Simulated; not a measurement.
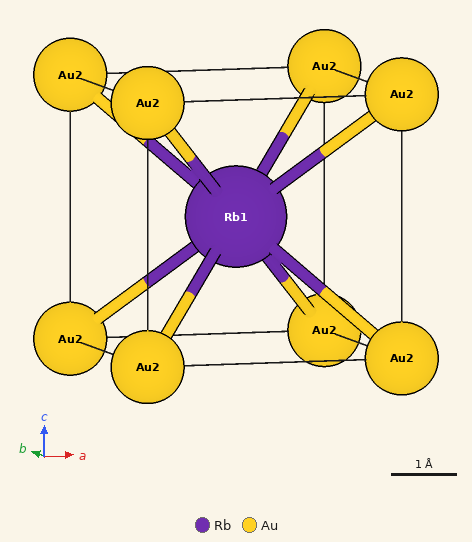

**Figure 1.** The structure as given in the input (ball-and-stick view of the cell of the calculation, seen slightly off an axis; atoms are numbered from 1 in the order of the input). An atom can appear more than once, as a periodic image. Near neighbours in the periodic cell (some may lie outside the picture): Rb has 8 Au at 3.55 Å; Au has 8 Rb at 3.55 Å.

RbAu: single-point calculation

The run: single-point calculation of RbAu (Pm-3m, 2 atoms in the cell). Method and program: DFT, r2SCAN, plane waves, PAW, no spin polarisation.

The structure derives from an entry of the Crystallography Open Database. Figures and captions count atoms from 1; the log counts them from 0 in places.

## Input
```yaml
crystal:
  lattice:
    - [4.0980002145, 0.0, 0.0]
    - [0.0, 4.0980002145, 0.0]
    - [0.0, 0.0, 4.0980002145]
  atoms:
    - { symbol: Rb, position: [0.5, 0.5, 0.5] }
    - { symbol: Au, position: [0.0, 0.0, 0.0] }
basis:
  ecutwfc: 500
  ecutrho_ratio: 4
kpoints:
  mp_grid: { grid: [8, 8, 8] }
hamiltonian:
  xc: r2scan
scf:
  occupations: { method: gaussian, width: 0.05 }
  convergence: { dr2_threshold: 1.0e-06 }
output:
  forces: true
  stress: true
```

Hardware: 4 threads of Arm Neoverse V1, 24 GiB of memory available, shared host.

Command:
```bash
dft run input.yaml --threads 4 --pin off --max-ram 9216MiB --backend cpu --events-out ev --progress --plain --runs-dir out
```

## What the program printed
```
Warning: scf.convergence.dr2_threshold = 1e-6 eV is looser than this run's default, which is 1e-7 eV or tighter. The error in the forces grows as the threshold's square root, so leave the key out unless less accurate forces are enough
Warning: output.stress: scf.convergence.dr2_threshold = 1e-6 eV is looser than the 2e-10 eV advised for a printed stress (1e-10 eV for each atom of the cell: 2). What an SCF threshold leaves in a stress goes as its square root, and in the free energy as the threshold itself, and one threshold admits the most on a small cell: of the crystals measured, under no hybrid functional and no lock of the moments, on runs that ended without the residual-converged pass, on stresses that held no estimate of that error, the worst erred by over 100 MPa in a component at 1e-7 eV an atom and by under 5 at 1e-10. Set scf.convergence.dr2_threshold to 2e-10 eV or tighter. The threshold is an SCF's pass mark: one that does not reach it within its budget of iterations ends unconverged, or closes short of it on a stop that the run arms, and scf.convergence.dr2_threshold's page says what that costs each kind of run
Engine: dft, aarch64-unknown-linux-gnu
Pseudopotentials: kind: paw
Pseudopotential: Rb, paw, valence charge 9, recommended cutoff 500 eV (meta_gga), Rb.paw
Pseudopotential: Au, paw, valence charge 19, recommended cutoff 500 eV (meta_gga), Au.paw
Functional definition: r2SCAN
  parameter k0 = 0.174
  parameter k1 = 0.065
  parameter a1 = 4.9479
  exchange = r2scan_x(k0 = k0, k1 = k1, a1 = a1)
  correlation = r2scan_c
Crystal: 2 atoms, lattice volume = 68.820 Å³
Basis set: ecut = 500 eV, 1743 PW (Γ), exchange–correlation on 120×120×120 points (64 copies of the dense FFT grid, shifted against one another)
Bands: 18, of which v1, the nominal top of the filled ones, is band 14 counted from 1 (13 counted from 0)
Symmetry: 48 space group operations
Space group: Pm-3m (ITA 221), of the structure as read, at distance tolerance 4.1e-5 Å
k-points: 35 of 512
Non-local potential: Rb, projectors of the file, l = 0: 3, l = 1: 2, l = 2: 2
Non-local potential: Au, projectors of the file, l = 0: 3, l = 1: 2, l = 2: 2, l = 3: 1
PAW form: soft (Blöchl's): semilocal exchange-correlation on the pseudo side does not see the compensation charge
PAW frozen core: Rb, regenerated for the run's functional (the file was generated under x = pbe(κ = 0.804, μ = 0.2195149727645171), c = pbe(β = 0.06672455060314922))
PAW frozen core: Au, regenerated for the run's functional (the file was generated under x = pbe(κ = 0.804, μ = 0.2195149727645171), c = pbe(β = 0.06672455060314922))
PAW one-centre angular grid: Rb, 302 points (default); XC on 160 Gauss nodes
PAW one-centre angular grid: Au, 590 points (default); XC on 160 Gauss nodes
Initial density: superposition of atomic densities (neutral atoms: chi_scale 0, normalization atom), corrected by the library's trained network
Initial wavefunctions: pseudopotential atomic-orbital guess
Functional: x = r2scan, c = r2scan; τ floored in thin density (d = 2e-4 eV/Å³)
SCF iter   1: F=—  HF=-16442.105615 eV  |F-HF|=—  |Δ(HF+E_count)|=         —  Δρ=8.18e-3  dr2=6.90e-2  dr2_τ=2.41e-2  ethr=1.77e-3  ⟨swp⟩=6.1  Hψ=3348  notcnv=0
preconditioner: auto → Resta (q_TF=auto, 2.349 Å⁻¹)  ε∞=4.5  [insulator: Δε(μ)=0.604 eV  Ē_g=10.176 eV  σ=0.050 eV  W_gap=1.00  n_scr=18 (ndim 8)  ℏωp=19.0 eV  f_vac=0.019  D(μ)=0.00/eV (n_scr^D=0)  ε∞_Penn≈4.5]
SCF iter   2: F=—  HF=-16442.108547 eV  |F-HF|=—  |Δ(HF+E_count)|=   2.93e-3  Δρ=2.67e-3  dr2=4.62e-3  dr2_τ=2.14e-3  ethr=2.46e-4  ⟨swp⟩=2.1  Hψ=1230  notcnv=0
SCF iter   3: F=—  HF=-16442.108519 eV  |F-HF|=—  |Δ(HF+E_count)|=   2.79e-5  Δρ=1.29e-3  dr2=9.71e-4  dr2_τ=8.78e-5  ethr=1.65e-5  ⟨swp⟩=2.3  Hψ=850  notcnv=0
SCF iter   4: F=—  HF=-16442.108533 eV  |F-HF|=—  |Δ(HF+E_count)|=   1.34e-5  Δρ=2.22e-4  dr2=3.69e-5  dr2_τ=2.02e-6  ethr=3.47e-6  ⟨swp⟩=2.0  Hψ=1118  notcnv=0
SCF iter   5: F=—  HF=-16442.108544 eV  |F-HF|=—  |Δ(HF+E_count)|=   1.15e-5  Δρ=4.95e-5  dr2=1.57e-6  dr2_τ=1.54e-7  ethr=1.32e-7  ⟨swp⟩=3.0  Hψ=1129  notcnv=0
SCF iter   6: F=-16442.108545 eV  HF=-16442.108545 eV  |F-HF|=2.25e-8  |Δ(HF+E_count)|=   5.85e-7  Δρ=9.53e-6  dr2=8.12e-8  dr2_τ=1.03e-8  ethr=3.57e-9  ⟨swp⟩=5.0  Hψ=2453  notcnv=0
SCF 1 converged in 6 iterations: F = -16442.108545 eV  dr2 = 8.12e-8
  greatest PAW one-centre occupation: 1.002 electrons in one spin orbital (limit 2), on the Au atom at site 1 (counted from 0), in its partial waves of l = 0
```

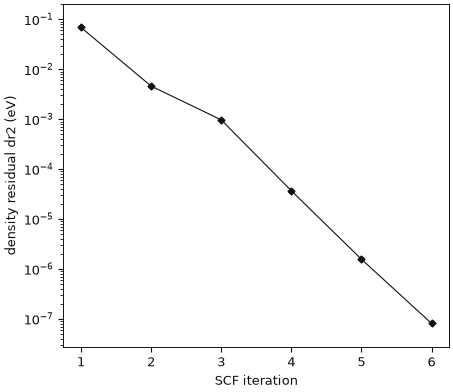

**Figure 2.** Convergence of the self-consistent field: density residual dr2 against the SCF iteration. The residual falls at every step.

```
SCF converged after 6 iterations
Free energy (F): -16442.108545 eV
Harris-Foulkes:  -16442.108545 eV  (|F-HF|=2.25e-8)
Internal energy: -16442.108545 eV  (E = F + TS)
E sigma→0 (E₀):  -16442.108545 eV
Fermi energy:    7.373681 eV
--- Per-component energies (eV) ---
  E_band       = -512.920449
  E_kinetic    = 802.495999
  E_local      = -3474.032682  (includes V_loc(G=0)·N_el)
  E_nonlocal   = 246.529669
  E_hartree    = 1378.223980
  E_xc         = -343.221259
  E_vxc        = -459.710740  (∫ρ·V_xc dr)
  E_paw        = -12366.610644  (= ΣΔE_a)
  E_vpaw       = -415.044552  (= ΣTr[D̂ρ^β])
  E_aug_tail   = 0.000737  (compensation charges beyond the density's cutoff)
  E_vtau       = 30.378452  (kinetic-family band-sum trace: ∫τ·v_τ [+ j·A + Jᵃ·Aᵃ] dr)
  E_ewald      = -2685.171093
  E_core_change = -0.323251  (= ΣΔE_core)
  E_smearing   = -0.000000  (= −TS)
  E_closure    = -0.000000  (closes the sum)
  Σ components = -16442.108545   (vs F -16442.108545, Δ=0.00e0)
--- Forces (eV/Å), atoms counted from 1 ---
  atom   1  Rb    -0.00000000     0.00000000    -0.00000000
  atom   2  Au    -0.00000000    -0.00000000    -0.00000000
  max |Σ_I F_I| component: 1.08e-30 eV/Å
--- Stress (GPa, compression-positive) ---
       -0.005169       0.000000       0.000000
        0.000000      -0.005169       0.000000
        0.000000       0.000000      -0.005169
  P = ⅓ Tr σ = -0.0052 GPa (-0.052 kbar)
```

## Results in brief

| quantity | value |
| --- | --- |
| outcome | converged |
| space group (tolerance 0.01 Å) | Pm-3m (221) |
| electrons treated | 28 |
| free energy | −16442.1085 eV |
| Fermi energy | 7.374 eV |
| pressure | −0.01 GPa |
| largest force (length of the vector) | under 0.001 eV/Å |
| wall time | 2.3 s (CPU time 7.4 s) |
| peak memory | 0.47 GiB |

## Remarks

Settings chosen away from the usual ones: scf.convergence.dr2_threshold = 1e-06. Warnings of the run: the SCF threshold is loose for the printed forces; the SCF threshold is looser than advised for the printed stress. Spin–orbit coupling is left out, which matters for Au.
